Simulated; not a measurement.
# C₂H₈FGaS: one molecule under many settings

How do the results and run time of C₂H₈FGaS respond when the settings are drawn wide?

The runs use an electronic-structure code, Gaussian basis; the settings change from run to run.

## (1) The relaxed structure

An earlier PBE0-D4 in a triple-zeta def2 set relaxation fixed the geometry.

SMILES `[CH3][Ga-]([CH3])([F])[SH2+]`, 13 atoms, charge 0, spin multiplicity 1.

Atoms are counted from 1 here; the program's logs count them from 0.

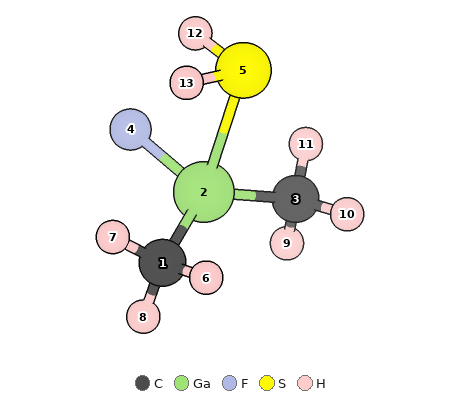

The structure; carbon dark grey, gallium green, fluorine light blue, sulfur yellow, hydrogen pink; atoms are numbered from 1 in the order of the file.

## (2) r2SCAN50/def2-TZVPD

Options: a point charge of -1.00 e beside it.

Contents of in.yaml:

```yaml
crystal:
  periodic: [false, false, false]
  atoms:
    - {symbol: C, position_ang: [-1.393342, -1.193465, 0.562046]}
    - {symbol: Ga, position_ang: [-0.094276, -0.102804, -0.429971]}
    - {symbol: C, position_ang: [1.763178, -0.456516, -0.958212]}
    - {symbol: F, position_ang: [-0.887337, 1.120551, -1.490247]}
    - {symbol: S, position_ang: [0.284593, 1.922664, 1.291766]}
    - {symbol: H, position_ang: [-0.987128, -1.531836, 1.517843]}
    - {symbol: H, position_ang: [-2.308314, -0.627393, 0.746106]}
    - {symbol: H, position_ang: [-1.660664, -2.081102, -0.016812]}
    - {symbol: H, position_ang: [1.790884, -1.213467, -1.746120]}
    - {symbol: H, position_ang: [2.355695, -0.825509, -0.118501]}
    - {symbol: H, position_ang: [2.230850, 0.448980, -1.348609]}
    - {symbol: H, position_ang: [-0.107776, 2.647950, 0.227842]}
    - {symbol: H, position_ang: [-0.966064, 1.857148, 1.777570]}
basis:
  gaussian: {orbitals: def2-TZVPD, point_charges: [{charge: -1.00, position_ang: [5.114, -0.029, -0.623]}]}
hamiltonian: {xc: {name: r2SCAN50}}
```

Run with:

```sh
$ dft run in.yaml --threads 4 --pin off --events-out ev --progress --plain --max-ram 11315MiB
```

What it wrote:

```text
Functional definition: r2SCAN50
  name "r2SCAN50"
  cite "Bursch, Neugebauer, Ehlert & Grimme, J. Chem. Phys. 156, 134105 (2022) doi:10.1063/5.0086040"
  cite "Furness, Kaplan, Ning, Perdew & Sun, J. Phys. Chem. Lett. 11, 8208 (2020) doi:10.1021/acs.jpclett.0c02405"
  cite "Furness, Kaplan, Ning, Perdew & Sun, J. Phys. Chem. Lett. 11, 9248 (2020) doi:10.1021/acs.jpclett.0c03077"
  parent r2scan
  parameter a = 0.5
  parameter k0 = 0.174
  parameter k1 = 0.065
  parameter a1 = 4.9479
  exchange = (1 - a)*r2scan_x(k0 = k0, k1 = k1, a1 = a1) + a*exact_x
  correlation = r2scan_c
1884 factors; their error is unknown
mean field evaluation 1: about -68125.0344 eV, gradient 6.3e1 eV
mean field evaluation 2: about -68126.4537 eV, gradient 6.1e1 eV
mean field evaluation 4: about -68132.8602 eV, gradient 1.8e0 eV
mean field evaluation 8: about -68132.8700 eV, gradient 1.4e-1 eV
mean field evaluation 16: about -68133.2968 eV, gradient 2.5e-4 eV
mean field -68133.29676689 eV, -2503.8524737760 hartree, gradient 1.6e-5 eV, S^2 0.000000; 0 other end points of the search recorded, 0 dependent functions left out
reference -68133.29678195 eV, -2503.8524743295 hartree; 38, 38 occupied and 248, 248 virtual orbitals, 1884 factors
Total energy: -68133.29678195 eV, -2503.8524743295 hartree
```

Run time: 3.8 s. Hardware: 4 threads of Intel Xeon 6975P-C, shared host; peak memory 0.87 GiB.

## (3) r2SCAN/ANO-RCC-VTZP

Options: atoms shaken by 0.08 Å.

Contents of in.yaml:

```yaml
crystal:
  periodic: [false, false, false]
  atoms:
    - {symbol: C, position_ang: [-1.495305, -0.995578, 0.605017]}
    - {symbol: Ga, position_ang: [-0.044485, -0.133254, -0.540585]}
    - {symbol: C, position_ang: [1.742295, -0.494249, -0.955042]}
    - {symbol: F, position_ang: [-0.817517, 1.121511, -1.471665]}
    - {symbol: S, position_ang: [0.193048, 2.093009, 1.241070]}
    - {symbol: H, position_ang: [-1.067169, -1.658415, 1.567486]}
    - {symbol: H, position_ang: [-2.367176, -0.673161, 0.614789]}
    - {symbol: H, position_ang: [-1.639384, -2.121501, 0.031321]}
    - {symbol: H, position_ang: [1.850778, -1.248076, -1.751533]}
    - {symbol: H, position_ang: [2.366990, -0.734422, -0.146239]}
    - {symbol: H, position_ang: [2.166482, 0.334578, -1.348858]}
    - {symbol: H, position_ang: [-0.054268, 2.698000, 0.229556]}
    - {symbol: H, position_ang: [-1.020568, 1.799935, 1.715349]}
basis:
  gaussian: {orbitals: ANO-RCC-VTZP}
hamiltonian: {xc: {name: r2SCAN}}
```

The command is unchanged.

What it wrote:

```text
Functional definition: r2SCAN
  name "r2SCAN"
  cite "Furness, Kaplan, Ning, Perdew & Sun, J. Phys. Chem. Lett. 11, 8208 (2020) doi:10.1021/acs.jpclett.0c02405"
  cite "Furness, Kaplan, Ning, Perdew & Sun, J. Phys. Chem. Lett. 11, 9248 (2020) doi:10.1021/acs.jpclett.0c03077"
  parent r2scan
  parameter k0 = 0.174
  parameter k1 = 0.065
  parameter a1 = 4.9479
  exchange = r2scan_x(k0 = k0, k1 = k1, a1 = a1)
  correlation = r2scan_c
1895 factors; their error is unknown
mean field evaluation 1: about -68666.3108 eV, gradient 9.4e1 eV
mean field evaluation 2: about -68644.7494 eV, gradient 1.4e2 eV
mean field evaluation 4: about -68684.0847 eV, gradient 9.2e0 eV
mean field evaluation 8: about -68684.2572 eV, gradient 3.0e-1 eV
mean field evaluation 16: about -68684.1990 eV, gradient 4.8e-4 eV
mean field -68684.19904120 eV, -2524.0977589419 hartree, gradient 4.9e-5 eV, S^2 0.000000; 0 other end points of the search recorded, 0 dependent functions left out
reference -68684.19906632 eV, -2524.0977598650 hartree; 38, 38 occupied and 241, 241 virtual orbitals, 1895 factors
Total energy: -68684.19906632 eV, -2524.0977598650 hartree
Relativity: scalar
```

Run time: 5.5 s. Hardware: 4 threads of Intel Xeon 6975P-C, shared host.

## (4) wB97X/ANO-RCC-VTZP

Options: unrestricted orbitals.

Contents of in.yaml:

```yaml
crystal:
  periodic: [false, false, false]
  atoms:
    - {symbol: C, position_ang: [-1.393342, -1.193465, 0.562046]}
    - {symbol: Ga, position_ang: [-0.094276, -0.102804, -0.429971]}
    - {symbol: C, position_ang: [1.763178, -0.456516, -0.958212]}
    - {symbol: F, position_ang: [-0.887337, 1.120551, -1.490247]}
    - {symbol: S, position_ang: [0.284593, 1.922664, 1.291766]}
    - {symbol: H, position_ang: [-0.987128, -1.531836, 1.517843]}
    - {symbol: H, position_ang: [-2.308314, -0.627393, 0.746106]}
    - {symbol: H, position_ang: [-1.660664, -2.081102, -0.016812]}
    - {symbol: H, position_ang: [1.790884, -1.213467, -1.746120]}
    - {symbol: H, position_ang: [2.355695, -0.825509, -0.118501]}
    - {symbol: H, position_ang: [2.230850, 0.448980, -1.348609]}
    - {symbol: H, position_ang: [-0.107776, 2.647950, 0.227842]}
    - {symbol: H, position_ang: [-0.966064, 1.857148, 1.777570]}
basis:
  gaussian: {orbitals: ANO-RCC-VTZP}
magnetization: {spin_polarized: true, initial_magnetization: 0}
hamiltonian: {xc: {name: wB97X}}
output: {forces: true}
```

Launched as before.

What it wrote, cut to the lines that bear on the results:

```text
Functional definition: wB97X
  name "wB97X"
  cite "Chai & Head-Gordon, J. Chem. Phys. 128, 084106 (2008) doi:10.1063/1.2834918"
  cite "Becke, J. Chem. Phys. 107, 8554 (1997) doi:10.1063/1.475007"
[...]
  # The coefficients of nought are those of the uniform gas.
[...]
      + exact_x_lr(omega)
[...]
      + integral(e_c_pw_opposite_spin*poly(b97_u_opposite, 1, cos1, cos2, cos3, cos4))
1948 factors; their error is unknown
504 factors; integrals over basis functions are off by at most 7.8e-6 eV
[...]
mean field -68691.15595722 eV, -2524.3534208901 hartree, gradient 4.2e-5 eV, S^2 0.000000; 0 other end points of the search recorded, 0 dependent functions left out
[...]
reference -68691.15589784 eV, -2524.3534187079 hartree; 38, 38 occupied and 241, 241 virtual orbitals, 1948 factors
Total energy: -68691.15589784 eV, -2524.3534187079 hartree
Relativity: scalar
[...]
Atom 3 at    -0.887337     1.120551    -1.490247 Å, force    -0.011281     0.019236    -0.009273 eV/Å
Atom 4 at     0.284593     1.922664     1.291766 Å, force    -0.154976     0.140278    -0.005989 eV/Å
Atom 5 at    -0.987128    -1.531836     1.517843 Å, force    -0.013437     0.029194    -0.057710 eV/Å
Atom 6 at    -2.308314    -0.627393     0.746106 Å, force     0.052994    -0.027858    -0.010066 eV/Å
Atom 7 at    -1.660664    -2.081102    -0.016812 Å, force     0.021752     0.064810     0.031353 eV/Å
Atom 8 at     1.790884    -1.213467    -1.746120 Å, force    -0.008718     0.052898     0.052085 eV/Å
Atom 9 at     2.355695    -0.825509    -0.118501 Å, force    -0.046636     0.025333    -0.042199 eV/Å
Atom 10 at     2.230850     0.448980    -1.348609 Å, force    -0.030252    -0.048588     0.023972 eV/Å
Atom 11 at    -0.107776     2.647950     0.227842 Å, force     0.045805    -0.052212     0.102642 eV/Å
Atom 12 at    -0.966064     1.857148     1.777570 Å, force     0.114009     0.008220    -0.031619 eV/Å
Dipole moment:     0.128048     0.009174     0.573179 e Å
```

Run time: 26 s. Hardware: 4 threads of Intel Xeon 6975P-C, shared host; peak memory 2.2 GiB.

Largest force 0.340 eV/Å, dipole 2.82 D, ⟨S²⟩ 0.000.

## (5) r2SCAN50/def2-mTZVP

This run has unrestricted orbitals, D4 dispersion.

in.yaml, as its differences from that of step 4:

```diff
@@ -17,5 +17,4 @@
 basis:
-  gaussian: {orbitals: ANO-RCC-VTZP}
+  gaussian: {orbitals: def2-mTZVP}
 magnetization: {spin_polarized: true, initial_magnetization: 0}
-hamiltonian: {xc: {name: wB97X}}
-output: {forces: true}
+hamiltonian: {xc: {name: r2SCAN50}, dispersion: d4}
```

Same command.

What it wrote, cut to the lines that bear on the results:

```text
Functional definition: r2SCAN50
  name "r2SCAN50"
  cite "Bursch, Neugebauer, Ehlert & Grimme, J. Chem. Phys. 156, 134105 (2022) doi:10.1063/5.0086040"
  cite "Furness, Kaplan, Ning, Perdew & Sun, J. Phys. Chem. Lett. 11, 8208 (2020) doi:10.1021/acs.jpclett.0c02405"
  cite "Furness, Kaplan, Ning, Perdew & Sun, J. Phys. Chem. Lett. 11, 9248 (2020) doi:10.1021/acs.jpclett.0c03077"
  parent r2scan
[...]
1309 factors; integrals over basis functions are off by at most 1.0e-3 eV
[...]
mean field -68132.25932292 eV, -2503.8143484132 hartree, gradient 3.7e-5 eV, S^2 0.000000; 0 other end points of the search recorded, 0 dependent functions left out
reference -68132.25933198 eV, -2503.8143487462 hartree; 38, 38 occupied and 101, 101 virtual orbitals, 1309 factors
Total energy: -68132.35599082 eV, -2503.8179008932 hartree
```

It took 2.6 s on 4 threads of Intel Xeon 6975P-C, shared host.

⟨S²⟩ 0.000.

## (6) B97/x2c-TZVPPall

Options: a point charge of 0.50 e beside it, high accuracy.

in.yaml, as its differences from that of step 5:

```diff
@@ -17,4 +17,5 @@
 basis:
-  gaussian: {orbitals: def2-mTZVP}
-magnetization: {spin_polarized: true, initial_magnetization: 0}
-hamiltonian: {xc: {name: r2SCAN50}, dispersion: d4}
+  gaussian: {orbitals: x2c-TZVPPall, point_charges: [{charge: 0.50, position_ang: [6.737, -0.220, 0.915]}]}
+hamiltonian: {xc: {name: B97}}
+accuracy: high
+output: {forces: true}
```

The command is unchanged.

What it wrote, cut to the lines that bear on the results:

```text
Functional definition: B97
  name "B97"
  cite "Becke, J. Chem. Phys. 107, 8554 (1997) doi:10.1063/1.475007"
[...]
      + integral(e_c_pw_opposite_spin*poly(b97_u_opposite, cos0, cos1, cos2))
5218 factors; integrals over basis functions are off by at most 5.2e-8 eV
[...]
mean field -68683.77237017 eV, -2524.0820790708 hartree, gradient 9.1e-9 eV, S^2 0.000000; 0 other end points of the search recorded, 0 dependent functions left out
[...]
reference -68683.77237296 eV, -2524.0820791733 hartree; 38, 38 occupied and 257, 257 virtual orbitals, 5218 factors
Total energy: -68683.77237296 eV, -2524.0820791733 hartree
Relativity: scalar
Atom 0 at    -1.393342    -1.193465     0.562046 Å, force    -0.026242    -0.058556     0.021581 eV/Å
Atom 1 at    -0.094276    -0.102804    -0.429971 Å, force    -0.139615    -0.183356     0.057242 eV/Å
[...]
Atom 3 at    -0.887337     1.120551    -1.490247 Å, force    -0.030277     0.108741    -0.141440 eV/Å
Atom 4 at     0.284593     1.922664     1.291766 Å, force     0.044807     0.122657     0.105630 eV/Å
Atom 5 at    -0.987128    -1.531836     1.517843 Å, force     0.003492    -0.009769     0.024234 eV/Å
Atom 6 at    -2.308314    -0.627393     0.746106 Å, force    -0.001975     0.011769    -0.002087 eV/Å
Atom 7 at    -1.660664    -2.081102    -0.016812 Å, force    -0.002621    -0.013250    -0.016430 eV/Å
Atom 8 at     1.790884    -1.213467    -1.746120 Å, force    -0.005705    -0.014993    -0.015800 eV/Å
Atom 9 at     2.355695    -0.825509    -0.118501 Å, force     0.005535    -0.036029     0.057752 eV/Å
Atom 10 at     2.230850     0.448980    -1.348609 Å, force     0.008776     0.035433    -0.027735 eV/Å
Atom 11 at    -0.107776     2.647950     0.227842 Å, force    -0.002348     0.040478    -0.012713 eV/Å
Atom 12 at    -0.966064     1.857148     1.777570 Å, force    -0.025400     0.004730     0.035592 eV/Å
Dipole moment:    -0.011150     0.056291     0.543843 e Å
```

Wall time 28 s (4 threads of Intel Xeon 6975P-C, shared host); peak memory 3 GiB.

Largest force 0.237 eV/Å, dipole 2.63 D.

(Part 1 of 2 ends here.)
